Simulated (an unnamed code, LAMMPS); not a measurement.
# Liquid 67SiO2-11MgO-11BaO-7Li2O-4MnO (mol %) at 1500 K (74 atoms): cost and accuracy of settings

One fixed geometry of liquid 67SiO2-11MgO-11BaO-7Li2O-4MnO (mol %) at 1500 K (74 atoms) is solved on a ladder of settings. A setting counts as converged where the r.m.s. difference of forces stays under 1 % of the r.m.s. force.

Calculated with the unnamed code; Kohn-Sham DFT, PBE, PAW (set soft_2), plane waves.

## (1) The starting structure

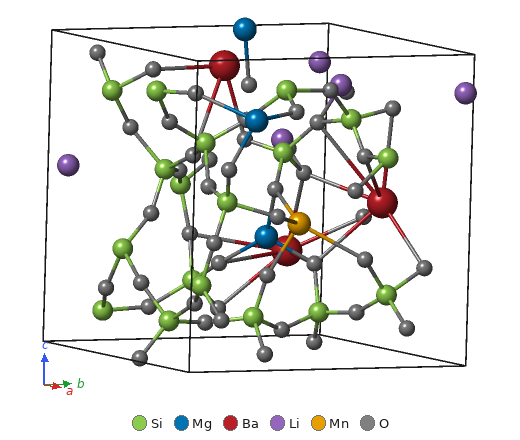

The starting structure, seen slightly off an axis (silicon green, magnesium blue, barium red, lithium purple, manganese orange, oxygen grey). Bonds to atoms that aren't drawn are left out. Some periodic images of atoms are drawn too.

The cell holds 74 atoms: 18 Si, 3 Mg, 3 Ba, 4 Li, 1 Mn and 45 O. Its edges and angles: a = 10.178 Å, b = 10.178 Å, c = 10.178 Å, α = 90.0°, β = 90.0°, γ = 90.0°. 74 atoms (18 Si, 3 Mg, 3 Ba, 4 Li, 1 Mn, 45 O) placed at random at 2.82 g/cm³, melted at 4000 K for 10 ps at fixed volume with the Morse and Coulomb pair potential with partial charges (Pedone, Malavasi, Menziani, Cormack and Segre, J. Phys. Chem. B 110, 11780 (2006)). Snapshot at the end of a hold of 10 ps at 1500 K and fixed volume.

Limits known from the start: The starting topology of bonds comes from the classical model, and needn't be the one that DFT or experiment would give. Without a Hubbard term or exact exchange, open shells on Mn are likely too delocalised. Only the Γ point is sampled in the main run, in a cell whose shortest periodic width is 10 Å. Spin–orbit coupling is left out, which matters for the levels of the heavy elements.

## (2) The classical run that made the cell

A classical potential makes the cell.

This step: classical MD, Morse and Coulomb pair potential with partial charges (Pedone, Malavasi, Menziani, Cormack and Segre, J. Phys. Chem. B 110, 11780 (2006)) (LAMMPS 22 Jul 2025 - Update 4).

Input file in.lmp:

```
# melt-quench of Si18Mg3Ba3Li4Mn1O45
units metal
atom_style charge
boundary p p p
region box block 0 10.1780 0 10.1780 0 10.1780
create_box 6 box
mass 1 28.0850   # Si
mass 2 24.3050   # Mg
mass 3 137.3270   # Ba
mass 4 6.9400   # Li
mass 5 54.9380   # Mn
mass 6 15.9990   # O
create_atoms 1 random 18 146603 NULL overlap 1.5 maxtry 2000
create_atoms 2 random 3 146610 NULL overlap 1.5 maxtry 2000
create_atoms 3 random 3 146617 NULL overlap 1.5 maxtry 2000
create_atoms 4 random 4 146624 NULL overlap 1.5 maxtry 2000
create_atoms 5 random 1 146631 NULL overlap 1.5 maxtry 2000
create_atoms 6 random 45 146638 NULL overlap 1.5 maxtry 2000
pair_style hybrid/overlay pedone 5.5 coul/long 8.0
pair_coeff * * coul/long
pair_coeff 1 6 pedone 0.340554 2.006700 2.100000 1   # Si-O
pair_coeff 2 6 pedone 0.038908 2.281000 2.586153 5   # Mg-O
pair_coeff 3 6 pedone 0.065011 1.547596 3.393410 5   # Ba-O
pair_coeff 4 6 pedone 0.001114 3.429506 2.681360 1   # Li-O
pair_coeff 5 6 pedone 0.029658 1.997543 2.852075 3   # Mn-O
pair_coeff 6 6 pedone 0.042395 1.379316 3.618701 22   # O-O
set type 1 charge 2.4
set type 2 charge 1.2
set type 3 charge 1.2
set type 4 charge 0.6
set type 5 charge 1.2
set type 6 charge -1.2
kspace_style pppm 1.0e-4
neigh_modify delay 0 every 1 check yes
# [... 22 lines left out ...]
compute msd all msd com yes
thermo 1250
fix md all nvt temp 1500 1500 0.2
run 5000 post no
print "== T1500: mean square displacement over the hold $(c_msd[4]:%.2f) A^2"
unfix md
uncompute msd
write_dump all custom T1500.dump id type xs ys zs modify sort id
```

Started as:

```console
$ lmp -in in.lmp -log none -nocite
```

Numbers of over 12 decimals in the logs are rounded to 6 here.

What it wrote:

```text
LAMMPS (22 Jul 2025 - Update 4)
Created orthogonal box = (0 0 0) to (10.178 10.178 10.178)
Created 18 atoms
Created 3 atoms
Created 3 atoms
Created 4 atoms
Created 1 atoms
Created 45 atoms
PPPM initialization ...
  G vector (1/distance) = 0.38863583
  grid = 12 12 12
  estimated relative force accuracy = 4.0799981e-05
   Step          Time           Temp          PotEng         Press         Density
         0   0              0             -2.8213032      493826.66      2.8239769
        77   0.154          0             -14.534913     -6074.6937      2.8239769
Minimization stats:
  Stopping criterion = energy tolerance
  Energy initial, next-to-last, final =
     -2.82130321680988  -14.5335181634301  -14.5349133723461
  Force two-norm initial, final = 232.85767 2.1170292
  Iterations, force evaluations = 77 95
   Step          Time           Temp          PotEng         Press         Density
[... 8 lines left out ...]
      3332   6.664          3876.6666     -14.000392      56822.713      2.8239769
      4165   8.33           3615.3562     -14.093644      15011.112      2.8239769
      4998   9.996          4369.3818     -14.118379      65229.705      2.8239769
      5831   11.662         3950.375      -14.003434      50527.712      2.8239769
[... 1 line left out ...]
   Step          Time           Temp          PotEng         Press         Density
[... 5 lines left out ...]
   Step          Time           Temp          PotEng         Press         Density
[... 2 lines left out ...]
     12500   25             1377.9474     -14.451661      410.62443      2.8239769
     13750   27.5           1537.7576     -14.474927     -26282.035      2.8239769
     15000   30             1444.2922     -14.436595     -18288.802      2.8239769
     16000   32             1324.1753     -14.480173     -6384.5885      2.8239769
== T1500: mean square displacement over the hold 2.76 A^2
```

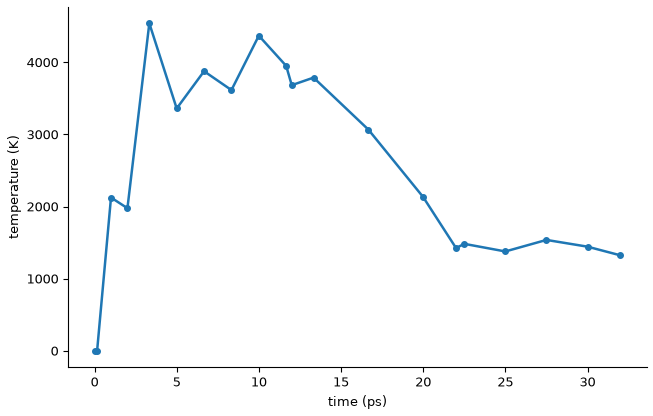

Temperature against time.

## (3) Plane-wave single point

The first run fixes the reference, at a cutoff of 420 eV.

Input file input.yaml:

```yaml
crystal:
  lattice:
    - [10.178, 0.0, 0.0]
    - [0.0, 10.178, 0.0]
    - [0.0, 0.0, 10.178]
  atoms:
    - { symbol: Si, position: [0.85465, 0.19801, 0.52814] }
    - { symbol: Si, position: [0.85708, 0.11021, 0.26269] }
    - { symbol: Si, position: [0.24667, 0.09286, 0.82824] }
    - { symbol: Si, position: [0.70302, 0.01162, 0.87391] }
    - { symbol: Si, position: [0.58471, 0.14238, 0.12071] }
    - { symbol: Si, position: [0.17434, 0.4415, 0.20401] }
    - { symbol: Si, position: [0.04417, 0.45688, 0.4989] }
    - { symbol: Si, position: [0.6011, 0.24678, 0.69159] }
    - { symbol: Si, position: [0.6404, 0.4175, 0.13266] }
    - { symbol: Si, position: [0.44316, 0.61429, 0.63729] }
    - { symbol: Si, position: [0.68822, 0.72612, 0.76629] }
    - { symbol: Si, position: [0.78031, 0.44072, 0.87498] }
    - { symbol: Si, position: [0.96397, 0.71702, 0.66951] }
    - { symbol: Si, position: [0.54694, 0.70319, 0.13328] }
    - { symbol: Si, position: [0.35081, 0.09242, 0.33062] }
    - { symbol: Si, position: [0.12378, 0.14652, 0.10852] }
    - { symbol: Si, position: [0.81468, 0.80441, 0.21303] }
    - { symbol: Si, position: [0.29544, 0.26604, 0.57636] }
    - { symbol: Mg, position: [0.99223, 0.22299, 0.80254] }
    - { symbol: Mg, position: [0.05094, 0.67039, 0.99245] }
    - { symbol: Mg, position: [0.44933, 0.55804, 0.3687] }
    - { symbol: Ba, position: [0.19742, 0.76742, 0.29418] }
    - { symbol: Ba, position: [0.34433, 0.44449, 0.91005] }
    - { symbol: Ba, position: [0.60326, 0.8921, 0.48623] }
    - { symbol: Li, position: [0.20287, 0.73626, 0.6522] }
    - { symbol: Li, position: [0.08608, 0.0272, 0.57338] }
    - { symbol: Li, position: [0.43683, 0.81882, 0.84926] }
    - { symbol: Li, position: [0.00334, 0.96979, 0.87671] }
    - { symbol: Mn, position: [0.74636, 0.51781, 0.44142], spin: -5.0 }
    - { symbol: O, position: [0.36156, 0.17834, 0.90567] }
    - { symbol: O, position: [0.14459, 0.55232, 0.10893] }
    - { symbol: O, position: [0.75823, 0.61108, 0.86889] }
    - { symbol: O, position: [0.58185, 0.55255, 0.08367] }
    - { symbol: O, position: [0.67342, 0.44597, 0.27028] }
    - { symbol: O, position: [0.50095, 0.08259, 0.23621] }
    - { symbol: O, position: [0.04196, 0.8455, 0.6048] }
    - { symbol: O, position: [0.01506, 0.70996, 0.80985] }
    - { symbol: O, position: [0.5443, 0.29537, 0.10814] }
    - { symbol: O, position: [0.45524, 0.2815, 0.63699] }
    - { symbol: O, position: [0.80525, 0.94363, 0.29568] }
    - { symbol: O, position: [0.67712, 0.77054, 0.14446] }
    - { symbol: O, position: [0.65951, 0.36416, 0.76932] }
    - { symbol: O, position: [0.21172, 0.18182, 0.70487] }
    - { symbol: O, position: [0.90842, 0.35265, 0.48301] }
    - { symbol: O, position: [0.24856, 0.09017, 0.19438] }
    - { symbol: O, position: [0.76197, 0.39865, 0.02616] }
    - { symbol: O, position: [0.6021, 0.03184, 0.00485] }
    - { symbol: O, position: [0.18702, 0.37545, 0.55944] }
    - { symbol: O, position: [0.27577, 0.92529, 0.80979] }
    - { symbol: O, position: [0.32439, 0.20527, 0.439] }
    - { symbol: O, position: [0.95999, 0.80442, 0.1206] }
    - { symbol: O, position: [0.99783, 0.58403, 0.57082] }
    - { symbol: O, position: [0.90238, 0.1299, 0.4027] }
    - { symbol: O, position: [0.61806, 0.10689, 0.76414] }
    - { symbol: O, position: [0.84914, 0.70487, 0.33231] }
    - { symbol: O, position: [0.33666, 0.96746, 0.41325] }
    - { symbol: O, position: [0.09071, 0.47109, 0.34447] }
    - { symbol: O, position: [0.53367, 0.68716, 0.74172] }
    - { symbol: O, position: [0.55968, 0.52689, 0.53294] }
    - { symbol: O, position: [0.84354, 0.07897, 0.87915] }
    - { symbol: O, position: [0.72912, 0.1571, 0.19109] }
    - { symbol: O, position: [0.33521, 0.5309, 0.67102] }
    - { symbol: O, position: [0.67737, 0.88086, 0.797] }
    - { symbol: O, position: [0.98577, 0.11898, 0.16296] }
    - { symbol: O, position: [0.4988, 0.70827, 0.2845] }
    - { symbol: O, position: [0.3128, 0.46197, 0.27282] }
    - { symbol: O, position: [0.78992, 0.72527, 0.65726] }
    - { symbol: O, position: [0.13366, 0.09611, 0.93808] }
    - { symbol: O, position: [0.94658, 0.15252, 0.64167] }
    - { symbol: O, position: [0.37887, 0.72457, 0.56339] }
    - { symbol: O, position: [0.91372, 0.40788, 0.81924] }
    - { symbol: O, position: [0.45029, 0.74114, 0.02735] }
    - { symbol: O, position: [0.70865, 0.20601, 0.56328] }
    - { symbol: O, position: [0.13504, 0.30667, 0.11812] }
magnetization:
  spin_polarized: true
kpoints:
  mp_grid: { grid: [1, 1, 1] }
hamiltonian:
  xc: pbe
scf:
  occupations: { method: gaussian, width: 0.05 }
output:
  forces: true
  stress: true
  populations: true
  dos:
    method: { smearing: { sigma: 0.1 } }
    de: 0.1
    projected: { site_lists: { Ba: [Ba], Li: [Li], Mg: [Mg], Mn: [Mn], O: [O] } }
  eigenvalues: true
  bader: true
  write_density: true
  write_potential: true
  volumetric_format: npy
  elf: true
```

Started as:

```console
$ dft run input.yaml --threads 4 --pin off --max-ram 8192MiB --backend cpu --events-out ev --progress --plain --runs-dir out
```

What it wrote:

```text
Engine: dft, aarch64-unknown-linux-gnu
Pseudopotentials: kind: paw
Pseudopotential: Si, paw, valence charge 4, recommended cutoff 420 eV (normal), Si.paw
Pseudopotential: Mg, paw, valence charge 10, recommended cutoff 420 eV (normal), Mg.paw
Pseudopotential: Ba, paw, valence charge 10, recommended cutoff 420 eV (normal), Ba.paw
Pseudopotential: Li, paw, valence charge 3, recommended cutoff 420 eV (normal), Li.paw
Pseudopotential: Mn, paw, valence charge 15, recommended cutoff 420 eV (normal), Mn.paw
Pseudopotential: O, paw, valence charge 6, recommended cutoff 420 eV (normal), O.paw
[... 5 lines on functional and potentials left out ...]
Crystal: 74 atoms, lattice volume = 1054.356 Å³
Basis set: ecut = 420 eV, 20479 PW (Γ), exchange–correlation on 144×144×144 points (8 copies of the dense FFT grid, shifted against one another)
Bands: 291, of which v1, the nominal top of the filled ones, is band 215 counted from 1 (214 counted from 0)
Symmetry: 1 space group operations
Space group: P1 (ITA 1), of the structure as read, at distance tolerance 1.0e-4 Å
Magnetic group: BNS 1.1 (UNI 1), of the structure as read, at distance tolerance 1.0e-4 Å
k-points: 1
[... 13 lines on functional and potentials left out ...]
Initial density: superposition of atomic densities (chi_scale 0.1, normalization cell, long waves kept (reshape's long-wave potential 0.82 eV rms))
Starting moments: Σ|m| = 5 μB on 1 of 74 sites
Initial wavefunctions: pseudopotential atomic-orbital guess
Functional: x = pbe(κ = 0.804, μ = 0.219515), c = pbe(β = 0.066725)
SCF iter   1: F=—  HF=-65424.310218 eV  |F-HF|=—  |Δ(HF+E_count)|=         —  Δρ=7.62e-2 (↑7.62e-2 ↓5.37e-2)  dr2=2.30e2  dr2_m=3.42e0  M=-3.021 μB ∫|m|=3.100 μB  β_m=0.30  ethr=3.10e-3  ⟨swp⟩=8.5  Hψ=3192  notcnv=0  defer=105
Mixer restart at iter 1: flushing history
preconditioner: auto → Resta (q_TF=auto, 2.349 Å⁻¹)  ε∞=3.8  [insulator: Δε(μ)=0.154 eV  Ē_g=13.314 eV  σ=0.050 eV  W_gap=0.97  n_scr=250 (ndim 8)  ℏωp=22.3 eV  f_vac=0.021  D(μ)=2.93/eV (n_scr^D=6)  ε∞_Penn≈3.8]
spin=Collinear: Resta preconditioning applied to the charge; magnetization (m = ρ↑ − ρ↓) channel mixes plain (no charge-response kernel on spin).
SCF iter   2: F=—  HF=-65396.676063 eV  |F-HF|=—  |Δ(HF+E_count)|=    2.76e1  Δρ=2.91e-2 (↑2.91e-2 ↓2.85e-2)  dr2=4.99e1  dr2_m=1.86e-1  M=-5.000 μB ∫|m|=5.017 μB  β_m=0.35  ethr=3.10e-3  ⟨swp⟩=4.5  Hψ=1159  notcnv=0  defer=140
SCF iter   3: F=—  HF=-65386.194312 eV  |F-HF|=—  |Δ(HF+E_count)|=    1.05e1  Δρ=1.69e-2 (↑1.68e-2 ↓1.69e-2)  dr2=1.82e1  dr2_m=1.14e-1  M=-5.000 μB ∫|m|=5.047 μB  β_m=0.49  ethr=3.10e-3  ⟨swp⟩=3.5  Hψ=1112  notcnv=0  defer=141
SCF iter   4: F=—  HF=-65381.546191 eV  |F-HF|=—  |Δ(HF+E_count)|=    4.65e0  Δρ=6.01e-3 (↑6.01e-3 ↓5.95e-3)  dr2=3.07e0  dr2_m=4.14e-3  M=-5.000 μB ∫|m|=5.045 μB  β_m=0.59  ethr=3.10e-3  ⟨swp⟩=4.0  Hψ=901  notcnv=0  defer=141
SCF iter   5: F=—  HF=-65380.914169 eV  |F-HF|=—  |Δ(HF+E_count)|=   6.32e-1  Δρ=2.63e-3 (↑2.63e-3 ↓2.57e-3)  dr2=2.99e-1  dr2_m=4.31e-3  M=-5.000 μB ∫|m|=5.031 μB  β_m=0.68  ethr=7.16e-4  ⟨swp⟩=4.0  Hψ=985  notcnv=0  defer=143
SCF iter   6: F=—  HF=-65380.940665 eV  |F-HF|=—  |Δ(HF+E_count)|=   2.65e-2  Δρ=1.60e-3 (↑1.57e-3 ↓1.60e-3)  dr2=1.12e-1  dr2_m=1.43e-3  M=-5.000 μB ∫|m|=5.028 μB  β_m=0.67  ethr=6.96e-5  ⟨swp⟩=2.0  Hψ=1010  notcnv=0  defer=143
SCF iter   7: F=—  HF=-65380.948642 eV  |F-HF|=—  |Δ(HF+E_count)|=   7.98e-3  Δρ=4.80e-4 (↑4.80e-4 ↓4.77e-4)  dr2=1.02e-2  dr2_m=1.72e-5  M=-5.000 μB ∫|m|=5.026 μB  β_m=0.70  ethr=2.60e-5  ⟨swp⟩=2.0  Hψ=934  notcnv=0  defer=143
SCF iter   8: F=—  HF=-65380.952628 eV  |F-HF|=—  |Δ(HF+E_count)|=   3.99e-3  Δρ=2.75e-4 (↑2.75e-4 ↓2.69e-4)  dr2=3.13e-3  dr2_m=6.21e-6  M=-5.000 μB ∫|m|=5.026 μB  β_m=0.69  ethr=2.39e-6  ⟨swp⟩=2.0  Hψ=947  notcnv=0  defer=143
[...]
SCF iter  13: F=—  HF=-65380.953991 eV  |F-HF|=—  |Δ(HF+E_count)|=   1.18e-6  Δρ=4.26e-6 (↑4.26e-6 ↓4.15e-6)  dr2=7.29e-7  dr2_m=1.28e-8  M=-5.000 μB ∫|m|=5.025 μB  β_m=0.73  ethr=9.58e-10  ⟨swp⟩=2.0  Hψ=927  notcnv=0  defer=143
SCF iter  14: F=—  HF=-65380.953992 eV  |F-HF|=—  |Δ(HF+E_count)|=   3.29e-7  Δρ=2.08e-6 (↑1.72e-6 ↓2.08e-6)  dr2=1.40e-7  dr2_m=1.88e-9  M=-5.000 μB ∫|m|=5.025 μB  β_m=0.73  ethr=1.70e-10  ⟨swp⟩=2.0  Hψ=927  notcnv=0  defer=143
SCF iter  15: F=-65380.953992 eV  HF=-65380.953992 eV  |F-HF|=7.48e-9  |Δ(HF+E_count)|=   5.23e-8  Δρ=7.83e-7 (↑7.83e-7 ↓7.75e-7)  dr2=2.94e-8  dr2_m=9.95e-11  M=-5.000 μB ∫|m|=5.025 μB  ethr=2.33e-11  ⟨swp⟩=23.0  Hψ=5884  notcnv=0
SCF 1 converged in 15 iterations: F = -65380.953992 eV  dr2 = 2.94e-8
[...]
SCF converged after 15 iterations
Magnetization: -5.0000 μB (212.0000 up, 217.0000 down)
Absolute magnetization: 5.0256 μB (∫|ρ↑−ρ↓|, with the PAW one-centre terms)
Spin contamination: 0.0078 ħ² per cell (⟨S²⟩ above its minimum at these occupations)
Per-site moments (μB) at R_I (Å): [(-0.000219345, 0.631369), (-2.182475922435512e-5, 0.623329), (-2.1272007990395626e-6, 0.655217), (-4.442548574152229e-6, 0.645947), (-3.9232898334912155e-5, [...]
Free energy (F): -65380.953992 eV
Harris-Foulkes:  -65380.953992 eV  (|F-HF|=7.48e-9)
Internal energy: -65380.953992 eV  (E = F + TS)
E sigma→0 (E₀):  -65380.953992 eV
Fermi energy:    5.801789 eV
--- Per-component energies (eV) ---
  E_band       = -3269.879806
  E_kinetic    = 9940.099648
  E_local      = -33420.992627  (includes V_loc(G=0)·N_el)
  E_nonlocal   = 3181.031812
  E_hartree    = 12559.778664
  E_xc         = -5095.192364
  E_vxc        = -5841.919534  (∫ρ·V_xc dr)
  E_paw        = -34327.500497  (= ΣΔE_a)
  E_vpaw       = -2247.774789  (= ΣTr[D̂ρ^β])
  E_aug_tail   = 0.114139  (compensation charges beyond the density's cutoff)
  E_ewald      = -18218.292765
  E_smearing   = -0.000000  (= −TS)
  E_closure    = -0.000000  (closes the sum)
  Σ components = -65380.953992   (vs F -65380.953992, Δ=0.00e0)
--- Forces (eV/Å), atoms counted from 1 ---
  atom   1  Si     2.48022242     4.47653917     2.72363490
  atom   2  Si    -1.41278921    -5.55490260    -4.92747865
  atom   3  Si     8.33658773    -4.12852413     2.67868833
  atom   4  Si    -1.87541701     5.67344604     0.50191146
  atom   5  Si     0.67705188    -0.62471404    -0.60353448
  atom   6  Si     0.35651505    -2.24087412     3.89414508
  atom   7  Si     1.38845245    -4.68014816    -2.40802875
  atom   8  Si     0.32499736    -2.51849739    -1.17537382
  atom   9  Si     0.63517546     0.34421747    -4.47183924
  atom  10  Si     8.51534230    -0.15869840    -4.38914077
  atom  11  Si    -0.99468236    -3.76887066     5.19049709
  atom  12  Si    -4.23185790     2.09371465    -0.25912950
  atom  13  Si    -1.51791264     1.92974623    -4.40640954
  atom  14  Si    -2.85159120    -3.46152259     1.05547758
[...]
atom  73  O     -4.18609625     0.51001678     0.00208148
  atom  74  O      0.54592478     0.50938859    -0.07145367
  max |Σ_I F_I| component: 1.40e-4 eV/Å
--- Stress (GPa, compression-positive) ---
        1.329125       1.341546       0.785911
        1.341547       3.164969      -2.608867
        0.785907      -2.608866       5.065639
  P = ⅓ Tr σ = 3.1866 GPa (31.866 kbar)
--- Band table (eV) ---
  k-point 0 ↑: bands = ["-70.8683", "-70.6713", "-70.6220", "-69.1223", [... 275 levels ...], "12.6870", "12.7071", "12.7220", "12.7629", "12.8148", "12.8181", "12.8379", "12.8715", "12.8900", "12.9263", "12.9666", "13.0017"]
  k-point 0 ↓: bands = ["-75.7951", "-70.6713", "-70.6220", "-69.1225", [... 275 levels ...], "12.6796", "12.6918", "12.7104", "12.7445", "12.7910", "12.8123", "12.8290", "12.8550", "12.8636", "12.9141", "12.9481", "12.9766"]
--- Löwdin populations: 74 sites ---
  site symbol       q [e]    m [muB]
     0     Si      2.2748    -0.0007
     1     Si      2.2058    -0.0001
     2     Si      2.4770    -0.0000
[...]
73      O      6.8095     0.0000
  spilling = 0.012724 (of n_electrons = 429.000000)
--- Bader charges: 74 sites ---
  site symbol  charge [e]  shift [e]    m [muB]
     0     Si      3.3000     0.0099    -0.0004
     1     Si      3.2804     0.0100     0.0000
     2     Si      3.1881     0.0109     0.0000
[...]
73      O     -1.6610     0.0049     0.0000
  estimated error of the sums over rays = 6.1e-4 e
```

Elapsed: 3.2 min, on 4 threads of Arm Neoverse V2, shared host; peak memory 2 GiB.

The column dr2 measures how far the density is from self-consistency, as an energy; F and HF (Harris–Foulkes) agree once it is small.

The program notes that the stability of the SCF solution was not settled.

Read from the output:

```
free energy                                      : -65380.9540 eV
free energy per atom                             : -883.5264 eV/atom
SCF cycles                                       : 15
pressure                                         : 3.187 GPa
r.m.s. force component                           : 2.408 eV/Å
longest force                                    : 10.94 eV/Å
Fermi energy                                     : 5.802 eV
gap (highest filled to lowest empty level) : 2.092 eV
total moment                                     : -5 μB
absolute moment                                  : 5.026 μB
spilling of the projection                       : 0.01272
```

The r.m.s. force component of 2.4 eV/Å and the pressure of 3.2 GPa set the scale for the differences below.

(Continued in part 2 of 3.)

[Logs are printed without paths, hosts, clocks, repeated set-up lines and the standing remarks that a program may print on its own settings, such as how far it seeks lower states.]

[Hosts, paths, dates, database ids (printed as entryN), source tags and the programs' standing remarks are cut or masked in the printed files.]
